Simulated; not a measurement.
# Relaxation around a Na interstitial in CaF₂

A Na interstitial in CaF₂, a crystal with space group Fm3̄m: charge state +1, in a supercell of 82 atoms. The atoms were relaxed with PBEsol.

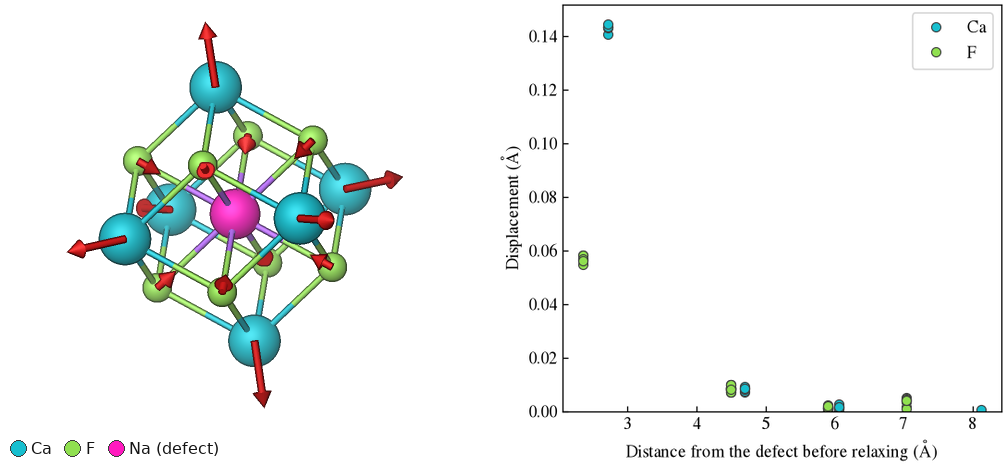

Left: the surroundings of the defect before relaxing, with arrows 10 times as long as the displacements. Right: how far each other atom moves.

The nearest neighbours of the Na atom are eight F. Their distance from it shrinks from 2.35 to 2.29 Å on average. The largest displacement of another atom is 0.14 Å; beyond 5.7 Å, half the shortest distance between a defect and its periodic image, no atom moves by more than 0.01 Å.

The run (relaxation of atoms, PBEsol, NaCa27F54, 82 atoms, charge +1, k-mesh 1×1×1, cutoff 420 eV) took 87 s on 4 threads of Arm Neoverse V2, shared host.
